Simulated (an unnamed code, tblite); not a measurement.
# Cis-[VF2(H2O)4]+ (F₂H₈O₄V+): which spin state is lowest

Aim: set other spin states of cis-[VF2(H2O)4]+ (F₂H₈O₄V+) against its triplet, on many levels of theory.

The runs use the unnamed code, Gaussian basis; as each input shows.

Plan: singlet, relaxed (GFN1-xTB, GFN2-xTB, PBE0-D4/def2-TZVP, PBE-D4/def2-TZVP, r2SCAN-D4/def2-TZVP, B97M-V/def2-TZVP, BHLYP-D4/def2-TZVP, HF/def2-TZVP, ωB97M-V/def2-TZVP, r2SCAN0-D4/def2-TZVP, PBE+10HF/def2-SVP, PBE+15HF/def2-SVP, PBE+40HF/def2-SVP, MP2/def2-TZVP); broken-symmetry singlet, at the geometry of the singlet (PBE0-D4/def2-TZVP, PBE-D4/def2-TZVP, r2SCAN-D4/def2-TZVP); the triplet's energies come from earlier runs.

**1. The structure**

The triplet was relaxed beforehand with PBE0-D4/def2-SVP.

15 atoms, charge 1, spin multiplicity 3.

Atoms are counted from 1 here; the program's logs count them from 0.

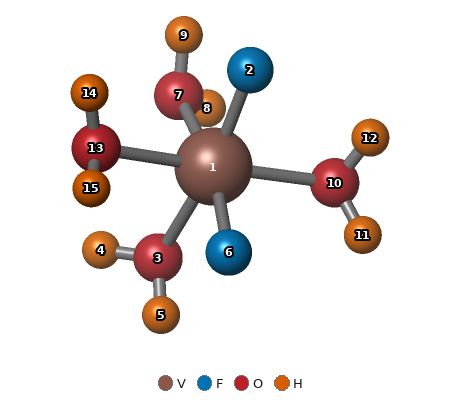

The structure; vanadium brown, fluorine blue, oxygen red, hydrogen orange; atoms are numbered from 1 in the order of the file.

Formally the metal is d2. No spin-orbit coupling is included. The ion is computed in the gas phase, without counter-ions or solvent.

**2. Relaxing the singlet**

Input file in.yaml:

```yaml
crystal:
  periodic: [false, false, false]
  atoms:
    - {symbol: V, position_ang: [0.315271, -0.000208, 0.310962]}
    - {symbol: F, position_ang: [-0.018973, 0.073677, 2.042865]}
    - {symbol: O, position_ang: [0.047337, -0.086514, -1.814789]}
    - {symbol: H, position_ang: [-0.493970, -0.786709, -2.205169]}
    - {symbol: H, position_ang: [0.886414, -0.075378, -2.298012]}
    - {symbol: F, position_ang: [2.042620, -0.061780, -0.046127]}
    - {symbol: O, position_ang: [-1.810410, 0.071816, 0.036484]}
    - {symbol: H, position_ang: [-2.186534, 0.839179, -0.417661]}
    - {symbol: H, position_ang: [-2.300198, -0.024453, 0.866479]}
    - {symbol: O, position_ang: [0.350527, 2.095743, 0.337324]}
    - {symbol: H, position_ang: [1.158821, 2.501606, -0.009665]}
    - {symbol: H, position_ang: [0.283876, 2.385989, 1.260973]}
    - {symbol: O, position_ang: [0.363245, -2.093308, 0.399974]}
    - {symbol: H, position_ang: [0.079392, -2.457940, 1.251757]}
    - {symbol: H, position_ang: [1.282583, -2.381729, 0.284595]}
basis:
  gaussian: {orbitals: def2-SVP}
total_charge: 1
hamiltonian: {xc: pbe0, dispersion: d4}
scf: {lower_state_search: "off"}
output: {orbitals: {seedname: orbitals}}
relax: {f_tol: 0.02, max_steps: 100}
```

Run with:

```bash
$ dft run in.yaml --threads 4 --pin off --events-out ev --progress --plain --max-ram 8704MiB
```

Output (excerpt; [...] marks lines left out):

```text
Functional definition: PBE0
  name "PBE0"
  cite "Adamo & Barone, J. Chem. Phys. 110, 6158 (1999) doi:10.1063/1.478522"
  cite "Perdew, Burke & Ernzerhof, Phys. Rev. Lett. 77, 3865 (1996) doi:10.1103/PhysRevLett.77.3865"
  parent pbe
[...]
1667 factors; integrals over basis functions are off by at most 5.3e-4 eV
[...]
mean field -39404.76213967 eV, -1448.0982991258 hartree, gradient 6.9e-6 eV, S^2 0.000000; 0 other end points of the search recorded, 0 dependent functions left out
[...]
reference -39404.76221221 eV, -1448.0983017915 hartree; 40, 40 occupied and 115, 115 virtual orbitals, 1667 factors
relax step   1: F+E_penalty+E_count = -39404.97983224 eV  Δ(F+E_penalty+E_count) = +0.000e0 eV  max|allowed force component| = 1.085e0 eV/Å  Δτ_max = 0.0000 Å  (25 SCF iters, accepted)
[...]
relax step   8: F+E_penalty+E_count = -39405.14930849 eV  Δ(F+E_penalty+E_count) = -3.525e-3 eV  max|allowed force component| = 4.455e-2 eV/Å  Δτ_max = 0.0731 Å  (30 SCF iters, accepted)
[...]
relax step  15: F+E_penalty+E_count = -39405.17754307 eV  Δ(F+E_penalty+E_count) = -5.490e-3 eV  max|allowed force component| = 1.688e-1 eV/Å  Δτ_max = 0.0424 Å  (30 SCF iters, accepted)
[...]
relax step  22: F+E_penalty+E_count = -39405.20362497 eV  Δ(F+E_penalty+E_count) = -3.655e-3 eV  max|allowed force component| = 4.898e-2 eV/Å  Δτ_max = 0.0987 Å  (33 SCF iters, accepted)
[...]
Atom 0 at     0.385071     0.004703     0.427316 Å, force     0.008898     0.000923    -0.001285 eV/Å
Atom 1 at    -0.213676     0.012365     2.059611 Å, force    -0.003304     0.001216    -0.000248 eV/Å
Atom 2 at     0.276751     0.205074    -1.755284 Å, force     0.004283     0.003065     0.002126 eV/Å
Atom 3 at    -0.533148    -0.027990    -2.226249 Å, force    -0.000904    -0.001511    -0.001682 eV/Å
Atom 4 at     1.030790    -0.104006    -2.274792 Å, force    -0.001259    -0.000981    -0.002439 eV/Å
Atom 5 at     2.046079    -0.195757    -0.003089 Å, force    -0.007086     0.000378    -0.000628 eV/Å
Atom 6 at    -1.715837     0.047735    -0.094500 Å, force    -0.000290    -0.001995     0.001663 eV/Å
Atom 7 at    -2.207951     0.771471     0.320611 Å, force     0.000001    -0.001538    -0.000447 eV/Å
Atom 8 at    -2.177730    -0.760456     0.172686 Å, force     0.000090     0.002979     0.000460 eV/Å
Atom 9 at     0.413661     2.065252     0.370861 Å, force     0.003883     0.003387     0.002796 eV/Å
Atom 10 at     0.466159     2.499384    -0.491486 Å, force    -0.001754    -0.002404    -0.000755 eV/Å
Atom 11 at     0.949797     2.578587     0.991792 Å, force    -0.002358    -0.001535    -0.000207 eV/Å
Atom 12 at     0.188394    -2.111364     0.660393 Å, force     0.011166    -0.011999    -0.002791 eV/Å
Atom 13 at     0.236947    -2.315588     1.607562 Å, force     0.000550     0.000174    -0.003978 eV/Å
Atom 14 at     0.854693    -2.669420     0.234556 Å, force    -0.011917     0.009842     0.007415 eV/Å
Dipole moment:    -0.504446    -0.009681    -0.705302 e Å
Checks for a lower state left out: stability, starts, cluster_reference, orbital_swaps, neighbouring_geometries, increment
```

Run time: 61 s. Hardware: 4 threads of Intel Xeon 6975P-C, shared host.

The steps of the relaxation: (the energy doesn't fall at every step)

```tsv
step	energy from step 1 (eV)	largest force component (eV/Å)
1	0.0000	1.0850
2	-0.1051	0.6069
3	-0.1461	0.2726
4	-0.1179	0.5280
5	-0.1606	0.1348
6	-0.1660	0.0499
7	-0.1647	0.5472
8	-0.1695	0.0446
9	-0.1725	0.1188
10	-0.1749	0.3652
11	-0.1796	0.2098
12	-0.1781	0.4416
13	-0.1888	0.0489
14	-0.1922	0.3001
15	-0.1977	0.1688
16	-0.1982	0.1792
17	-0.1996	0.2091
18	-0.2070	0.1418
19	-0.2107	0.2573
20	-0.2155	0.1106
21	-0.2201	0.1148
22	-0.2238	0.0490
23	-0.2092	0.6678
24	-0.2271	0.0342
25	-0.2275	0.1510
26	-0.2287	0.0478
27	-0.2273	0.0966
28	-0.2291	0.0131
29	-0.2294	0.0282
30	-0.2295	0.0303
31	-0.2296	0.0120
```

The force was under the threshold of 0.02 eV/Å already at step 28, but the program went on to step 31.

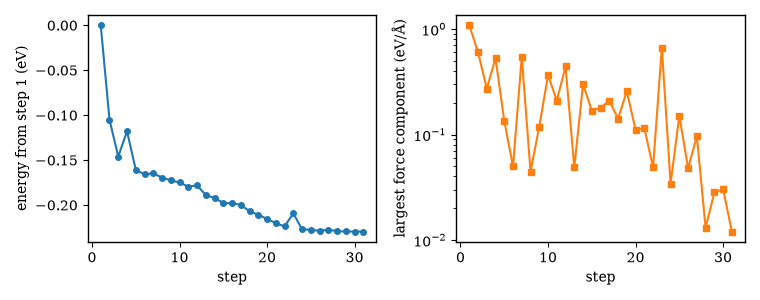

Energy and largest force along the relaxation.

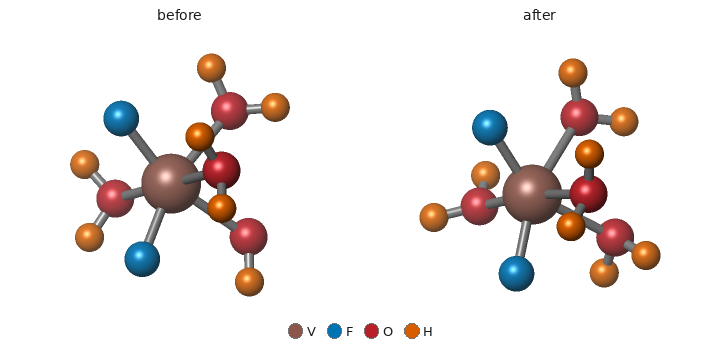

The geometry before (left) and after (right).

Distances of close pairs at the start and the end, largest changes first:

```tsv
bond	before (Å)	after (Å)	change (Å)
V1–O3	2.144	2.194	+0.050
V1–O13	2.096	2.138	+0.042
V1–F6	1.765	1.728	-0.037
V1–O10	2.096	2.062	-0.035
V1–F2	1.765	1.739	-0.027
V1–O7	2.145	2.165	+0.021
O10–H12	0.970	0.968	-0.003
O13–H15	0.970	0.968	-0.003
```

**3. Singlet, first pass, PBE-D4/def2-SVP**

start.molden holds the orbitals of an earlier run on this state, given as this run's starting guess.

Input file in.yaml:

```yaml
crystal:
  periodic: [false, false, false]
  atoms:
    - {symbol: V, position_ang: [0.385071, 0.004703, 0.427316]}
    - {symbol: F, position_ang: [-0.213676, 0.012365, 2.059611]}
    - {symbol: O, position_ang: [0.276751, 0.205074, -1.755284]}
    - {symbol: H, position_ang: [-0.533148, -0.027990, -2.226249]}
    - {symbol: H, position_ang: [1.030790, -0.104006, -2.274792]}
    - {symbol: F, position_ang: [2.046079, -0.195757, -0.003089]}
    - {symbol: O, position_ang: [-1.715837, 0.047735, -0.094500]}
    - {symbol: H, position_ang: [-2.207951, 0.771471, 0.320611]}
    - {symbol: H, position_ang: [-2.177730, -0.760456, 0.172686]}
    - {symbol: O, position_ang: [0.413661, 2.065252, 0.370861]}
    - {symbol: H, position_ang: [0.466159, 2.499384, -0.491486]}
    - {symbol: H, position_ang: [0.949797, 2.578587, 0.991792]}
    - {symbol: O, position_ang: [0.188394, -2.111364, 0.660393]}
    - {symbol: H, position_ang: [0.236947, -2.315588, 1.607562]}
    - {symbol: H, position_ang: [0.854693, -2.669420, 0.234556]}
basis:
  gaussian: {orbitals: def2-SVP, initial_orbitals: start.molden}
total_charge: 1
hamiltonian: {xc: pbe, dispersion: d4}
output: {orbitals: {seedname: orbitals}}
```

The command is unchanged.

Output:

```text
Functional definition: PBE
  name "PBE"
  cite "Perdew, Burke & Ernzerhof, Phys. Rev. Lett. 77, 3865 (1996) doi:10.1103/PhysRevLett.77.3865"
  parent pbe
  parameter kappa = 0.804
  parameter beta = 0.06672455060314922
  exchange = pbe_x(kappa = kappa, mu = beta*pi^2/3)
  correlation = pbe_c(beta = beta)
1714 factors; their error is unknown
mean field evaluation 1: about -39404.3683 eV, gradient 9.2e0 eV
mean field evaluation 2: about -39404.6338 eV, gradient 5.0e-1 eV
mean field evaluation 4: about -39404.5790 eV, gradient 1.1e-1 eV
mean field evaluation 8: about -39285.9672 eV, gradient 2.7e2 eV
mean field evaluation 16: about -39404.4661 eV, gradient 7.4e0 eV
mean field -39404.57904912 eV, -1448.0915706723 hartree, gradient 3.4e-5 eV, S^2 0.000000; 3 other end points of the search recorded, 0 dependent functions left out
reference -39404.57914531 eV, -1448.0915742073 hartree; 40, 40 occupied and 115, 115 virtual orbitals, 1714 factors
Total energy: -39404.83565337 eV, -1448.1010007045 hartree
```

Run time: 1.5 s. Hardware: 4 threads of Intel Xeon 6975P-C, shared host.

HOMO -6.73 eV, LUMO -6.94 eV. Doubts: an empty level lies below a filled one.

**4. Singlet, GFN1-xTB**

Tight binding, by tblite at 300 K electronic temperature and without a spin-polarisation term:

```python
tblite.interface.Calculator('GFN1-xTB', numbers, positions, charge=1, uhf=0).singlepoint()
```

Energy -935.0144 eV, HOMO -14.66 eV, LUMO -14.33 eV.

**5. Singlet, GFN2-xTB**

Tight binding, by tblite at 300 K electronic temperature and without a spin-polarisation term:

```python
tblite.interface.Calculator('GFN2-xTB', numbers, positions, charge=1, uhf=0).singlepoint()
```

Energy -856.6922 eV, HOMO -13.94 eV, LUMO -13.31 eV.

**6. Singlet, PBE0-D4/def2-TZVP**

Edit in.yaml of step 3 so:

```diff
@@ -19,5 +19,6 @@
 basis:
-  gaussian: {orbitals: def2-SVP, initial_orbitals: start.molden}
+  gaussian: {orbitals: def2-TZVP, initial_orbitals: start.molden}
 total_charge: 1
-hamiltonian: {xc: pbe, dispersion: d4}
+hamiltonian: {xc: pbe0, dispersion: d4}
+scf: {omitted_lower_state_checks: [starts]}
 output: {orbitals: {seedname: orbitals}}
```

The command is unchanged.

Output:

```text
Functional definition: PBE0
  name "PBE0"
  cite "Adamo & Barone, J. Chem. Phys. 110, 6158 (1999) doi:10.1063/1.478522"
  cite "Perdew, Burke & Ernzerhof, Phys. Rev. Lett. 77, 3865 (1996) doi:10.1103/PhysRevLett.77.3865"
  parent pbe
  parameter a = 0.25
  parameter kappa = 0.804
  parameter beta = 0.06672455060314922
  exchange = (1 - a)*pbe_x(kappa = kappa, mu = beta*pi^2/3) + a*exact_x
  correlation = pbe_c(beta = beta)
these checks for a lower state are left out or cut short: starts
1775 factors; their error is unknown
mean field evaluation 1: about -39417.3670 eV, gradient 2.5e2 eV
mean field evaluation 2: about -39424.7383 eV, gradient 8.8e0 eV
mean field evaluation 4: about -39425.1246 eV, gradient 6.1e-1 eV
mean field evaluation 8: about -39425.1254 eV, gradient 1.1e-5 eV
mean field -39425.12543649 eV, -1448.8466364812 hartree, gradient 1.1e-5 eV, S^2 0.000000; 0 other end points of the search recorded, 0 dependent functions left out
reference -39425.12547198 eV, -1448.8466377856 hartree; 40, 40 occupied and 239, 239 virtual orbitals, 1775 factors
Total energy: -39425.34397633 eV, -1448.8546676724 hartree
Checks for a lower state left out: starts
```

Run time: 3.6 s. Hardware: 4 threads of Intel Xeon 6975P-C, shared host; peak memory 1 GiB.

From the report: HOMO -9.61 eV, LUMO -5.91 eV.

**7. Singlet, PBE-D4/def2-TZVP**

Edit in.yaml of step 6 so:

```diff
@@ -21,3 +21,3 @@
 total_charge: 1
-hamiltonian: {xc: pbe0, dispersion: d4}
+hamiltonian: {xc: pbe, dispersion: d4}
 scf: {omitted_lower_state_checks: [starts]}
```

Launched as before.

Output:

```text
Functional definition: PBE
  name "PBE"
  cite "Perdew, Burke & Ernzerhof, Phys. Rev. Lett. 77, 3865 (1996) doi:10.1103/PhysRevLett.77.3865"
  parent pbe
  parameter kappa = 0.804
  parameter beta = 0.06672455060314922
  exchange = pbe_x(kappa = kappa, mu = beta*pi^2/3)
  correlation = pbe_c(beta = beta)
these checks for a lower state are left out or cut short: starts
1702 factors; their error is unknown
mean field evaluation 1: about -39424.6362 eV, gradient 1.5e1 eV
mean field evaluation 2: about -39424.9673 eV, gradient 5.5e-1 eV
mean field evaluation 4: about -39424.9400 eV, gradient 5.5e-1 eV
mean field evaluation 8: about -39424.9403 eV, gradient 2.4e-5 eV
mean field -39424.94025688 eV, -1448.8398312562 hartree, gradient 2.4e-5 eV, S^2 0.000000; 0 other end points of the search recorded, 0 dependent functions left out
reference -39424.94030728 eV, -1448.8398331083 hartree; 40, 40 occupied and 239, 239 virtual orbitals, 1702 factors
Total energy: -39425.19681534 eV, -1448.8492596055 hartree
Checks for a lower state left out: starts
```

It took 1.9 s on 4 threads of Intel Xeon 6975P-C, shared host.

From the report: HOMO -7.13 eV, LUMO -7.31 eV. Doubts: an empty level lies below a filled one.

**8. Singlet, r2SCAN-D4/def2-TZVP**

Edit in.yaml of step 7 so:

```diff
@@ -21,3 +21,3 @@
 total_charge: 1
-hamiltonian: {xc: pbe, dispersion: d4}
+hamiltonian: {xc: r2scan, dispersion: d4}
 scf: {omitted_lower_state_checks: [starts]}
```

Launched as before.

Output:

```text
Functional definition: r2SCAN
  name "r2SCAN"
  cite "Furness, Kaplan, Ning, Perdew & Sun, J. Phys. Chem. Lett. 11, 8208 (2020) doi:10.1021/acs.jpclett.0c02405"
  cite "Furness, Kaplan, Ning, Perdew & Sun, J. Phys. Chem. Lett. 11, 9248 (2020) doi:10.1021/acs.jpclett.0c03077"
  parent r2scan
  parameter k0 = 0.174
  parameter k1 = 0.065
  parameter a1 = 4.9479
  exchange = r2scan_x(k0 = k0, k1 = k1, a1 = a1)
  correlation = r2scan_c
these checks for a lower state are left out or cut short: starts
1702 factors; their error is unknown
mean field evaluation 1: about -39438.0267 eV, gradient 7.2e0 eV
mean field evaluation 2: about -39438.1281 eV, gradient 2.1e-1 eV
mean field evaluation 4: about -39438.1016 eV, gradient 1.2e-3 eV
mean field -39438.10158562 eV, -1449.3235011661 hartree, gradient 1.7e-5 eV, S^2 0.000000; 0 other end points of the search recorded, 0 dependent functions left out
reference -39438.10160047 eV, -1449.3235017118 hartree; 40, 40 occupied and 239, 239 virtual orbitals, 1702 factors
Total energy: -39438.17002674 eV, -1449.3260163308 hartree
Checks for a lower state left out: starts
```

Run time: 3.8 s. Hardware: 4 threads of Intel Xeon 6975P-C, shared host.

Report: HOMO -7.51 eV, LUMO -7.16 eV.

**9. Singlet, B97M-V/def2-TZVP**

Edit in.yaml of step 8 so:

```diff
@@ -21,3 +21,3 @@
 total_charge: 1
-hamiltonian: {xc: r2scan, dispersion: d4}
+hamiltonian: {xc: {name: B97M-V}}
 scf: {omitted_lower_state_checks: [starts]}
```

Same command.

Output (excerpt; [...] marks lines left out):

```text
Functional definition: B97M-V
  name "B97M-V"
  cite "Mardirossian & Head-Gordon, J. Chem. Phys. 142, 074111 (2015) doi:10.1063/1.4907719"
  cite "Becke, J. Chem. Phys. 107, 8554 (1997) doi:10.1063/1.475007"
  cite "Vydrov & Van Voorhis, J. Chem. Phys. 133, 244103 (2010) doi:10.1063/1.3521275"
  # Of w^i u^j: cxij and so on, Table III.
[...]
  gx(w, u) = cx00 + cx01*u + cx02*u^2 + (cx10 + cx11*u)*w
  gss(w, u) = css00 + css02*u^2 + css10*w + (css32*w^3 + css42*w^4)*u^2
  gos(w, u) = cos00 + cos01*u + cos03*u^3 + cos10*w + cos32*w^3*u^2
[...]
      + integral(e_c_pw_mod_opposite_spin*gos(b97_w_opposite, b97_u_opposite)) + vv10(b, c)
[...]
1702 factors; their error is unknown
[...]
mean field -39434.22554331 eV, -1449.1810592387 hartree, gradient 1.7e-5 eV, S^2 0.000000; 0 other end points of the search recorded, 0 dependent functions left out
reference -39434.22561608 eV, -1449.1810619127 hartree; 40, 40 occupied and 239, 239 virtual orbitals, 1702 factors
Total energy: -39434.22561608 eV, -1449.1810619127 hartree
Checks for a lower state left out: starts
```

Wall time 7 s (4 threads of Intel Xeon 6975P-C, shared host).

Report: HOMO -7.89 eV, LUMO -7.11 eV.

**10. Singlet, BHLYP-D4/def2-TZVP**

Edit in.yaml of step 9 so:

```diff
@@ -21,3 +21,3 @@
 total_charge: 1
-hamiltonian: {xc: {name: B97M-V}}
+hamiltonian: {xc: {name: BHLYP}, dispersion: d4}
 scf: {omitted_lower_state_checks: [starts]}
```

The command is unchanged.

Output:

```text
Functional definition: BHLYP
  name "BHLYP"
  cite "Becke, J. Chem. Phys. 98, 1372 (1993) doi:10.1063/1.464304"
  cite "Becke, Phys. Rev. A 38, 3098 (1988) doi:10.1103/PhysRevA.38.3098"
  cite "Lee, Yang & Parr, Phys. Rev. B 37, 785 (1988) doi:10.1103/PhysRevB.37.785"
  parameter a = 0.5
  exchange = (1 - a)*b88_x + a*exact_x
  correlation = lyp_c
these checks for a lower state are left out or cut short: starts
1946 factors; their error is unknown
mean field evaluation 1: about -39437.2692 eV, gradient 1.1e1 eV
mean field evaluation 2: about -39437.5188 eV, gradient 5.3e-1 eV
mean field evaluation 4: about -39437.7478 eV, gradient 5.5e-1 eV
mean field evaluation 8: about -39437.7481 eV, gradient 2.6e-5 eV
mean field -39437.74811615 eV, -1449.3105114027 hartree, gradient 5.9e-5 eV, S^2 0.000000; 0 other end points of the search recorded, 0 dependent functions left out
reference -39437.74830030 eV, -1449.3105181701 hartree; 40, 40 occupied and 239, 239 virtual orbitals, 1946 factors
Total energy: -39438.05108747 eV, -1449.3216453932 hartree
Checks for a lower state left out: starts
```

Run time: 9.5 s. Hardware: 4 threads of Intel Xeon 6975P-C, shared host; peak memory 1.4 GiB.

HOMO -12.26 eV, LUMO -4.34 eV.

**11. Singlet, HF/def2-TZVP**

Edit in.yaml of step 10 so:

```diff
@@ -21,3 +21,3 @@
 total_charge: 1
-hamiltonian: {xc: {name: BHLYP}, dispersion: d4}
+hamiltonian: {xc: hf}
 scf: {omitted_lower_state_checks: [starts]}
```

Launched as before.

Output:

```text
Functional definition: HF
  name "HF"
  cite "Fock, Z. Phys. 61, 126 (1930) doi:10.1007/BF01340294"
  parent pbe
  exchange = exact_x
  correlation = 0
these checks for a lower state are left out or cut short: starts
2083 factors; their error is unknown
mean field evaluation 1: about -39346.7179 eV, gradient 4.0e1 eV
mean field evaluation 2: about -39348.8892 eV, gradient 3.2e0 eV
mean field evaluation 4: about -39348.9381 eV, gradient 3.6e-4 eV
mean field evaluation 8: about -39349.4240 eV, gradient 8.3e-6 eV
mean field -39349.42395370 eV, -1446.0646583008 hartree, gradient 1.1e-5 eV, S^2 0.000000; 0 other end points of the search recorded, 0 dependent functions left out
reference -39349.42395370 eV, -1446.0646583008 hartree; 40, 40 occupied and 239, 239 virtual orbitals, 2083 factors
Total energy: -39349.42395370 eV, -1446.0646583008 hartree
Checks for a lower state left out: starts
```

It took 7 s on 4 threads of Intel Xeon 6975P-C, shared host; peak memory 1.4 GiB.

Report: HOMO -16.42 eV, LUMO -1.78 eV.

**12. Singlet, ωB97M-V/def2-TZVP**

Edit in.yaml of step 11 so:

```diff
@@ -21,3 +21,3 @@
 total_charge: 1
-hamiltonian: {xc: hf}
+hamiltonian: {xc: {name: wB97M-V}}
 scf: {omitted_lower_state_checks: [starts]}
```

Same command.

Output (excerpt; [...] marks lines left out):

```text
Functional definition: wB97M-V
  name "wB97M-V"
  cite "Mardirossian & Head-Gordon, J. Chem. Phys. 144, 214110 (2016) doi:10.1063/1.4952647"
  cite "Becke, J. Chem. Phys. 107, 8554 (1997) doi:10.1063/1.475007"
  cite "Vydrov & Van Voorhis, J. Chem. Phys. 133, 244103 (2010) doi:10.1063/1.3521275"
  # Of w^i u^j: cxij and so on, Table III.
[...]
  gx(w, u) = 1 - cx + cx01*u + cx10*w
  gss(w, u) = css00 + css04*u^4 + css10*w + css20*w^2 + css43*w^4*u^3
  gos(w, u) = cos00 + cos10*w + (cos20 + cos21*u)*w^2 + (cos60 + cos61*u)*w^6
[...]
      + integral(e_c_pw_mod_opposite_spin*gos(b97_w_opposite, b97_u_opposite)) + vv10(b, c)
[...]
1721 factors; their error is unknown
405 factors; integrals over basis functions are off by at most 7.0e-6 eV
[...]
mean field -39439.23415622 eV, -1449.3651223681 hartree, gradient 7.5e-5 eV, S^2 0.000000; 0 other end points of the search recorded, 0 dependent functions left out
reference -39439.23421503 eV, -1449.3651245294 hartree; 40, 40 occupied and 239, 239 virtual orbitals, 1721 factors
Total energy: -39439.23421503 eV, -1449.3651245294 hartree
Checks for a lower state left out: starts
```

Wall time 24 s (4 threads of Intel Xeon 6975P-C, shared host); peak memory 1.7 GiB.

Report: HOMO -12.51 eV, LUMO -3.46 eV.

**13. Singlet, r2SCAN0-D4/def2-TZVP**

Edit in.yaml of step 12 so:

```diff
@@ -21,3 +21,3 @@
 total_charge: 1
-hamiltonian: {xc: {name: wB97M-V}}
+hamiltonian: {xc: {name: r2SCAN0}, dispersion: d4}
 scf: {omitted_lower_state_checks: [starts]}
```

Same command.

Output (excerpt; [...] marks lines left out):

```text
Functional definition: r2SCAN0
  name "r2SCAN0"
  cite "Bursch, Neugebauer, Ehlert & Grimme, J. Chem. Phys. 156, 134105 (2022) doi:10.1063/5.0086040"
  cite "Furness, Kaplan, Ning, Perdew & Sun, J. Phys. Chem. Lett. 11, 8208 (2020) doi:10.1021/acs.jpclett.0c02405"
  cite "Furness, Kaplan, Ning, Perdew & Sun, J. Phys. Chem. Lett. 11, 9248 (2020) doi:10.1021/acs.jpclett.0c03077"
  parent r2scan
[...]
1775 factors; their error is unknown
[...]
mean field -39435.03048473 eV, -1449.2106402901 hartree, gradient 2.4e-5 eV, S^2 0.000000; 0 other end points of the search recorded, 0 dependent functions left out
reference -39435.03049602 eV, -1449.2106407049 hartree; 40, 40 occupied and 239, 239 virtual orbitals, 1775 factors
Total energy: -39435.10924681 eV, -1449.2135347432 hartree
Checks for a lower state left out: starts
```

Run time: 5.5 s. Hardware: 4 threads of Intel Xeon 6975P-C, shared host; peak memory 1.1 GiB.

HOMO -9.92 eV, LUMO -5.80 eV.

[end of part 1 of 2]
